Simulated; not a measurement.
# Which axis? Three views of BaMg₂As₂

BaMg₂As₂ in the trigonal space group P3̄m1; a = 4.415 Å and c = 7.570 Å. Cell and atoms were relaxed with LDA.

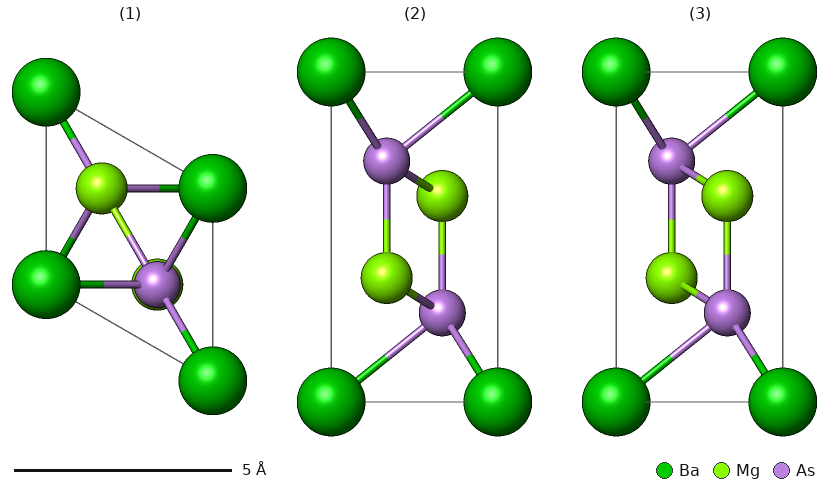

## Questions

1. Which panel looks down c?

## Answers

1. Panel (1). Down c the outline of a hexagonal cell is a rhombus with angles of 60° and 120°, 4.42 Å on a side. The other two show rectangles of 3.82 by 7.57 Å, since a and b make an angle of 120° and so one of them is seen foreshortened.

Atoms that lie behind one another merge in such a view: the 12 balls drawn show at 8 places down a, 8 places down b and 6 places down c.

The run says nothing on whether this crystal structure is the stable one.

Run time: 23 s on 1 thread of Intel Xeon Platinum 8488C (Sapphire Rapids), shared host (cell relaxation, LDA, BaMg2As2, 5 atoms, k-mesh 7×7×4, cutoff 420 eV).
